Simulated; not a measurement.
# Single-point calculation of GdCd$_{2}$

GdCd$_{2}$ (3 atoms in the cell), computed with DFT, PBEsol, all-electron LAPW, scalar-relativistic, no spin polarisation.

The structure derives from a Materials Project entry. It belongs to a series of runs on one base structure; here: no spin polarisation, LAPW. Figures and captions count atoms from 1; the log counts them from 0 in places.

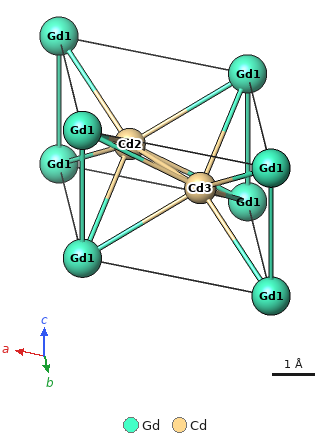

Figure 1. The input geometry (ball-and-stick view of the cell of the calculation, seen at an oblique angle; atoms are numbered from 1 in the order of the input). An atom can appear more than once, as a periodic image.

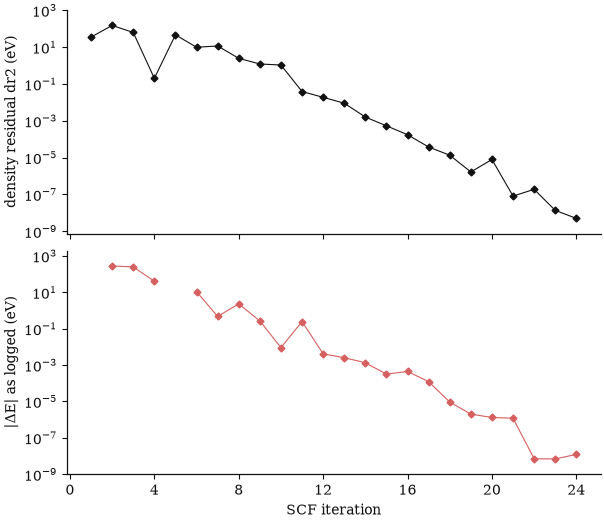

Figure 2. Convergence of the self-consistent field: density residual dr2 and size of the energy change against the SCF iteration. The residual falls unevenly and jumps up by a factor of two or more 4 times on the way down.

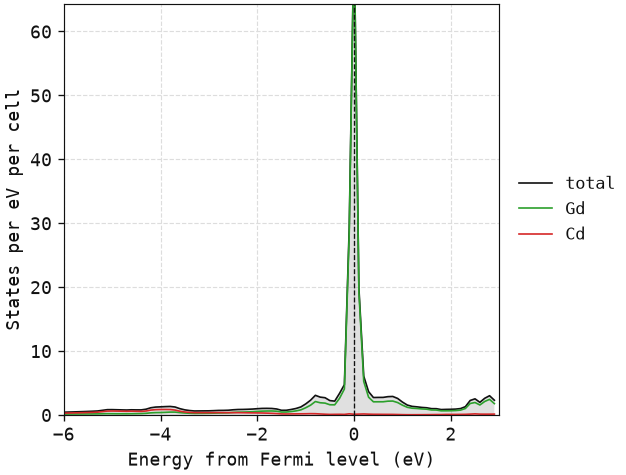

Figure 3. Density of states (projected on atomic shells), with energies from the Fermi level. There are states at the Fermi level: a metal at this level of theory.

The input and output of the run follow.

The input:
```yaml
crystal:
  lattice:
    - [4.9646396048, 0.0, 0.0]
    - [-2.4823198024, 4.2995040184, 0.0]
    - [0.0, 0.0, 3.4808024]
  atoms:
    - { symbol: Gd, position: [0.0, 0.0, 0.0] }
    - { symbol: Cd, position: [0.6666666667, 0.3333333333, 0.5] }
    - { symbol: Cd, position: [0.3333333333, 0.6666666667, 0.5] }
kpoints:
  mp_grid: { grid: [8, 8, 10] }
scf:
  occupations: { method: fermi_dirac, width: 0.03 }
hamiltonian:
  xc: pbesol
  pseudopotentials: { kind: all_electron, lapw: { basis_error: 0.001 } }
output:
  forces: true
  stress: true
  eigenvalues: false
  populations: true
  dos: { projected: true, de: 0.1, e_range: [-8, 5] }
```

Launch command:
```bash
dft run input.yaml --threads 2 --pin off --max-ram 6144MiB --backend cpu --events-out ev --progress --plain --runs-dir out
```

What the program printed:
```
settings of this run that can trade accuracy for cost: output.eigenvalues: false. Do not mix this run's numbers with those of runs without the same settings; the input reference describes each key
Gd: projections on atomic orbitals take those of the free atom 1s2 2s2 2p6 3s2 3p6 3d10 4s2 4p6 4d10 4f7 5s2 5p6 5d1 6s2, of charge +0.00 (hamiltonian.pseudopotentials.projection_atoms)
Cd: projections on atomic orbitals take those of the free atom 1s2 2s2 2p6 3s2 3p6 3d10 4s2 4p6 4d10 5s2, of charge +0.00 (hamiltonian.pseudopotentials.projection_atoms)
LAPW: plane waves up to 8.020 Å⁻¹, error target 1.0e-3 eV per atom; small_component_spin mean_spin; Cd in spheres of 1.433 Å, 20 of its electrons in bands, Dirac shells []; Gd in spheres of 1.494 Å, 34 of its electrons in bands, Dirac shells [] (how accurate: hamiltonian.pseudopotentials.lapw.basis_error, Limitations)
Engine: dft, aarch64-unknown-linux-gnu
Pseudopotentials: kind: all_electron
Pseudopotential: Gd, LAPW, valence charge 34, lapw/all_electron/scalar/gaussian/Gd, Koelling and Harmon's equation, gaussian nucleus
Pseudopotential: Cd, LAPW, valence charge 20, lapw/all_electron/scalar/gaussian/Cd, Koelling and Harmon's equation, gaussian nucleus
Functional definition: PBEsol
  exchange = pbesol_x
  correlation = pbesol_c
Crystal: 3 atoms, lattice volume = 74.299 Å³
Basis set: ecut = 245.05786354265243 eV, 657 PW (Γ), exchange–correlation at level 2
Bands: 45, of which v1, the nominal top of the filled ones, is band 37 counted from 1 (36 counted from 0)
Symmetry: 24 space group operations
Space group: P6/mmm (ITA 191), of the structure as read, at distance tolerance 4.2e-5 Å
k-points: 60 of 640
Non-local potential: Gd, projectors of the file, none
Non-local potential: Cd, projectors of the file, none
Initial density: superposition of atomic densities (chi_scale 0.1, normalization cell, long waves kept (reshape's long-wave potential 0.00 eV rms))
Initial wavefunctions: plane waves of lowest kinetic energy (no species holds an atomic orbital)
Functional: x = pbesol(κ = 0.804, μ = 0.12345679012345678), c = pbesol(β = 0.046)
iter 1 solved again at ethr=4.72e-2 eV; its pass at ethr=1.00e-1 eV (dr2=3.49e1 eV) is discarded
SCF iter   1: F=—  HF=-610922.194777 eV  |F-HF|=—  |Δ(HF+E_count)|=         —  Δρ=1.25e-1  dr2=3.49e1  ethr=4.72e-2  ⟨swp⟩=2.0  Hψ=16134  notcnv=0
preconditioner: auto → Kerker (q_TF=auto, 2.726 Å⁻¹)  [metal: Δε(μ)=0.039 eV  Ē_g=9.092 eV  σ=0.030 eV  W_gap=0.29  n_scr=26 (ndim 8)  ℏωp=27.2 eV  f_vac=0.000  D(μ)=53.92/eV (n_scr^D=1854)]
SCF iter   2: F=—  HF=-611199.460589 eV  |F-HF|=—  |Δ(HF+E_count)|=    2.77e2  Δρ=2.69e-1  dr2=1.49e2  ethr=4.72e-2  ⟨swp⟩=3.9  Hψ=8100  notcnv=0  recentre
SCF iter   3: F=—  HF=-610953.143821 eV  |F-HF|=—  |Δ(HF+E_count)|=    2.46e2  Δρ=1.83e-1  dr2=6.22e1  ethr=4.72e-2  ⟨swp⟩=3.2  Hψ=8093  notcnv=0  defer=2
iter 4 solved again at ethr=2.71e-4 eV; its pass at ethr=4.72e-2 eV (dr2=2.00e-1 eV) is discarded
SCF iter   4: F=—  HF=-610913.139698 eV  |F-HF|=—  |Δ(HF+E_count)|=    4.00e1  Δρ=1.33e-2  dr2=2.01e-1  ethr=2.71e-4  ⟨swp⟩=2.3  Hψ=13603  notcnv=0
SCF iter   5: F=—  HF=-610926.062086 eV  |F-HF|=—  |Δ(HF+E_count)|=         —  Δρ=1.45e-1  dr2=4.61e1  ethr=2.71e-4  ⟨swp⟩=3.0  Hψ=9145  notcnv=0
the basis was enlarged: its passes take 1.8 MiB over the memory plan, 2 of 2 planned eigensolver slots
SCF iter   6: F=—  HF=-610915.221740 eV  |F-HF|=—  |Δ(HF+E_count)|=    1.08e1  Δρ=6.77e-2  dr2=9.77e0  ethr=2.71e-4  ⟨swp⟩=3.0  Hψ=9030  notcnv=0
SCF iter   7: F=—  HF=-610915.689989 eV  |F-HF|=—  |Δ(HF+E_count)|=   4.68e-1  Δρ=7.41e-2  dr2=1.15e1  ethr=2.71e-4  ⟨swp⟩=2.0  Hψ=7630  notcnv=0
SCF iter   8: F=—  HF=-610913.394999 eV  |F-HF|=—  |Δ(HF+E_count)|=    2.29e0  Δρ=3.45e-2  dr2=2.44e0  ethr=2.71e-4  ⟨swp⟩=2.1  Hψ=8167  notcnv=0
SCF iter   9: F=—  HF=-610913.130051 eV  |F-HF|=—  |Δ(HF+E_count)|=   2.65e-1  Δρ=2.40e-2  dr2=1.21e0  ethr=2.71e-4  ⟨swp⟩=2.0  Hψ=7958  notcnv=0
SCF iter  10: F=—  HF=-610913.120998 eV  |F-HF|=—  |Δ(HF+E_count)|=   9.05e-3  Δρ=2.44e-2  dr2=1.06e0  ethr=2.71e-4  ⟨swp⟩=2.1  Hψ=8293  notcnv=0
SCF iter  11: F=—  HF=-610912.875723 eV  |F-HF|=—  |Δ(HF+E_count)|=   2.45e-1  Δρ=5.50e-3  dr2=3.87e-2  ethr=2.71e-4  ⟨swp⟩=2.0  Hψ=7985  notcnv=0
SCF iter  12: F=—  HF=-610912.871608 eV  |F-HF|=—  |Δ(HF+E_count)|=   4.12e-3  Δρ=3.95e-3  dr2=1.87e-2  ethr=5.23e-5  ⟨swp⟩=2.0  Hψ=8060  notcnv=0
SCF iter  13: F=—  HF=-610912.869066 eV  |F-HF|=—  |Δ(HF+E_count)|=   2.54e-3  Δρ=2.64e-3  dr2=8.97e-3  ethr=2.53e-5  ⟨swp⟩=2.0  Hψ=8074  notcnv=0
SCF iter  14: F=—  HF=-610912.867731 eV  |F-HF|=—  |Δ(HF+E_count)|=   1.33e-3  Δρ=1.14e-3  dr2=1.59e-3  ethr=1.21e-5  ⟨swp⟩=2.0  Hψ=8174  notcnv=0
SCF iter  15: F=—  HF=-610912.868050 eV  |F-HF|=—  |Δ(HF+E_count)|=   3.18e-4  Δρ=8.18e-4  dr2=5.32e-4  ethr=2.15e-6  ⟨swp⟩=2.2  Hψ=8192  notcnv=0  recentre
SCF iter  16: F=—  HF=-610912.867605 eV  |F-HF|=—  |Δ(HF+E_count)|=   4.45e-4  Δρ=4.03e-4  dr2=1.75e-4  ethr=7.19e-7  ⟨swp⟩=2.0  Hψ=8171  notcnv=0
SCF iter  17: F=—  HF=-610912.867483 eV  |F-HF|=—  |Δ(HF+E_count)|=   1.22e-4  Δρ=1.71e-4  dr2=3.77e-5  ethr=2.36e-7  ⟨swp⟩=2.0  Hψ=8169  notcnv=0
SCF iter  18: F=—  HF=-610912.867473 eV  |F-HF|=—  |Δ(HF+E_count)|=   9.26e-6  Δρ=9.85e-5  dr2=1.35e-5  ethr=5.09e-8  ⟨swp⟩=2.0  Hψ=8169  notcnv=0
SCF iter  19: F=—  HF=-610912.867471 eV  |F-HF|=—  |Δ(HF+E_count)|=   2.01e-6  Δρ=3.79e-5  dr2=1.67e-6  ethr=1.83e-8  ⟨swp⟩=2.0  Hψ=8169  notcnv=0
SCF iter  20: F=—  HF=-610912.867473 eV  |F-HF|=—  |Δ(HF+E_count)|=   1.32e-6  Δρ=6.42e-5  dr2=7.91e-6  ethr=2.25e-9  ⟨swp⟩=2.0  Hψ=8169  notcnv=0  recentre
SCF iter  21: F=—  HF=-610912.867472 eV  |F-HF|=—  |Δ(HF+E_count)|=   1.20e-6  Δρ=7.31e-6  dr2=8.15e-8  ethr=2.25e-9  ⟨swp⟩=2.0  Hψ=8169  notcnv=0
SCF iter  22: F=—  HF=-610912.867472 eV  |F-HF|=—  |Δ(HF+E_count)|=   7.10e-9  Δρ=9.34e-6  dr2=1.90e-7  ethr=1.10e-10  ⟨swp⟩=2.0  Hψ=8169  notcnv=0
SCF iter  23: F=—  HF=-610912.867472 eV  |F-HF|=—  |Δ(HF+E_count)|=   6.98e-9  Δρ=4.06e-6  dr2=1.37e-8  ethr=1.10e-10  ⟨swp⟩=2.0  Hψ=8169  notcnv=0
SCF iter  24: F=-610912.867472 eV  HF=-610912.867472 eV  |F-HF|=8.27e-9  |Δ(HF+E_count)|=   1.23e-8  Δρ=1.69e-6  dr2=5.04e-9  ethr=1.85e-11  ⟨swp⟩=2.0  Hψ=8169  notcnv=0
SCF 1 converged in 24 iterations: F = -610912.867472 eV  dr2 = 5.04e-9
SCF converged after 24 iterations
Free energy (F): -610912.867472 eV
Harris-Foulkes:  -610912.867472 eV  (|F-HF|=8.27e-9)
Internal energy: -610912.688182 eV  (E = F + TS)
E sigma→0 (E₀):  -610912.777827 eV
Entropy (-TS):   -0.179290 eV (-59.763 meV/atom)
Fermi energy:    15.084520 eV
--- Per-component energies (eV) ---
  E_band       = -3429.586585
  E_kinetic    = 652000.021430
  E_xc         = -14969.966234
  E_electrostatic = -1247942.743378  (all electrons and nuclei)
  E_smearing   = -0.179290  (= −TS)
  E_closure    = 0.000000  (closes the sum)
  E_atoms      = -610902.349556  (free atoms, spherical and without spin; not in F)
  Σ components = -610912.867472   (vs F -610912.867472, Δ=0.00e0)
  Basis errors (estimates in eV, not in F): energy 3.5e-4 per atom: plane waves 3.3e-4 (1.8e-4 summed), levels above the bands 9.1e-61, relativity 2.8e-8, radial functions 1.4e-5, core shells 8.9e-7; eigenvalues (radial functions only) 1.9e-6; not estimated: angular momenta, meshes, grids; target (lapw.basis_error) 1.0e-3; muffin-tin radii Cd 1.433 Å, Gd 1.494 Å
--- Forces (eV/Å), atoms counted from 1 ---
  atom   1  Gd    -0.00000000     0.00000000     0.00000000
  atom   2  Cd    -0.00000000     0.00000000     0.00000000
  atom   3  Cd    -0.00000000    -0.00000000     0.00000000
  max |Σ_I F_I| component: 9.25e-18 eV/Å
--- Stress (GPa, compression-positive) ---
       -1.940440       0.000000       0.000000
        0.000000      -1.940440       0.000000
        0.000000       0.000000      -3.749892
  P = ⅓ Tr σ = -2.5436 GPa (-25.436 kbar)
--- Band table (eV; the first three rows and the last of 60) ---
  k-point 0: bands = ["-251.1512", "-251.1512", "-251.1074", "-122.9728", "-122.9728", "-122.9644", "-122.9644", "-122.9172", "-87.4637", "-87.4581", "-48.5498", "-48.5498", "-48.5374", "-48.5304", "-48.5098", "-48.5098", "-27.1149", "-5.1986", "-5.1986", "-4.9027", "6.0019", "6.3566", "6.3566", "6.4736", "6.4736", "6.6188", "6.6188", "6.6388", "6.8748", "6.8748", "7.8141", "14.4636", "14.4636", "14.8349", "15.0085", "15.0085", "15.0959", "15.1081", "15.1081", "15.1442", "15.5122", "16.7135", "19.3527", "19.3527", "19.8403"]
  k-point 1: bands = ["-251.1512", "-251.1512", "-251.1074", "-122.9728", "-122.9728", "-122.9644", "-122.9644", "-122.9172", "-87.4637", "-87.4580", "-48.5498", "-48.5498", "-48.5378", "-48.5308", "-48.5097", "-48.5097", "-27.1111", "-5.1910", "-5.1910", "-4.9678", "6.0302", "6.3552", "6.3552", "6.4484", "6.4484", "6.6119", "6.6119", "6.6846", "6.8655", "6.8655", "7.9766", "14.5794", "14.5794", "14.8525", "15.0165", "15.0165", "15.0921", "15.0967", "15.1489", "15.1489", "15.7481", "16.7909", "18.4910", "18.4910", "19.6866"]
  k-point 2: bands = ["-251.1512", "-251.1512", "-251.1074", "-122.9728", "-122.9728", "-122.9644", "-122.9644", "-122.9172", "-87.4636", "-87.4580", "-48.5497", "-48.5497", "-48.5388", "-48.5318", "-48.5097", "-48.5097", "-27.1010", "-5.1711", "-5.1711", "-5.1340", "6.1021", "6.3354", "6.3354", "6.4004", "6.4004", "6.5936", "6.5936", "6.8064", "6.8412", "6.8412", "8.4536", "14.7944", "14.7944", "14.8969", "15.0343", "15.0411", "15.0411", "15.0989", "15.3898", "15.3898", "15.8907", "17.0414", "17.5560", "17.5560", "18.5871"]
  k-point 59: bands = ["-251.1512", "-251.1512", "-251.1074", "-122.9728", "-122.9728", "-122.9644", "-122.9644", "-122.9172", "-87.4611", "-87.4604", "-48.5529", "-48.5385", "-48.5375", "-48.5329", "-48.5261", "-48.5061", "-27.0740", "-5.5317", "-5.1405", "-5.1349", "5.9354", "6.0916", "6.2153", "6.2833", "6.4343", "6.5309", "6.8412", "6.9949", "7.0004", "7.2458", "11.7530", "12.3157", "14.5525", "14.6740", "14.9277", "15.0420", "15.0424", "15.0732", "15.0992", "15.2316", "15.2739", "15.3420", "18.1198", "19.3005", "19.5303"]
--- Löwdin populations: 3 sites ---
  site symbol       q [e]
     0     Gd     64.7497
     1     Cd     47.1730
     2     Cd     47.1730
  spilling = 0.005652 (of n_electrons = 160.000000)
settings of this run that can trade accuracy for cost: output.eigenvalues: false. Do not mix this run's numbers with those of runs without the same settings; the input reference describes each key
```

File populations.tsv:
```
# site	symbol	l	j	q
# orbitals = lowdin
# n_electrons = 160.000000
# spilling = 0.005652
# projection_atom_Gd: 1s2 2s2 2p6 3s2 3p6 3d10 4s2 4p6 4d10 4f7 5s2 5p6 5d1 6s2
# projection_atom_Cd: 1s2 2s2 2p6 3s2 3p6 3d10 4s2 4p6 4d10 5s2
0	Gd	0_1S	-	2.000000
0	Gd	0_2S	-	1.999991
0	Gd	0_3S	-	1.999890
0	Gd	0_4S	-	1.998811
0	Gd	0_5S	-	1.982429
0	Gd	0_6S	-	0.984556
0	Gd	1_2P	-	6.000000
0	Gd	1_3P	-	5.999998
0	Gd	1_4P	-	5.999908
0	Gd	1_5P	-	5.978905
0	Gd	2_3D	-	9.999999
0	Gd	2_4D	-	9.999873
0	Gd	2_5D	-	2.114745
0	Gd	3_4F	-	7.690615
1	Cd	0_1S	-	1.999998
1	Cd	0_2S	-	1.999939
1	Cd	0_3S	-	1.999033
1	Cd	0_4S	-	1.986084
1	Cd	0_5S	-	1.248848
1	Cd	1_2P	-	6.000000
1	Cd	1_3P	-	5.999975
1	Cd	1_4P	-	5.997220
1	Cd	2_3D	-	9.999996
1	Cd	2_4D	-	9.941889
2	Cd	0_1S	-	1.999998
2	Cd	0_2S	-	1.999939
2	Cd	0_3S	-	1.999033
2	Cd	0_4S	-	1.986084
2	Cd	0_5S	-	1.248848
2	Cd	1_2P	-	6.000000
2	Cd	1_3P	-	5.999975
2	Cd	1_4P	-	5.997220
2	Cd	2_3D	-	9.999996
2	Cd	2_4D	-	9.941889
```

Key numbers:

| quantity | value |
| --- | --- |
| outcome | converged |
| space group (tolerance 0.01 Å) | P6/mmm (191) |
| electrons in bands (core shells apart) | 74 |
| free energy | −610912.8675 eV |
| Fermi energy | 15.085 eV |
| pressure | −2.54 GPa |
| electronic character | metal |
| largest force (length of the vector) | under 0.001 eV/Å |
| hardware | 2 threads of Arm Neoverse V2, 24 GiB of memory available, shared host |
| wall time | 51 s (CPU time 1.7 min) |
| peak memory | 0.56 GiB |

Notes:

The f shell of Gd is treated without spin polarisation, U or localised f states, so volume, moduli and energies can differ much from those of the real material.
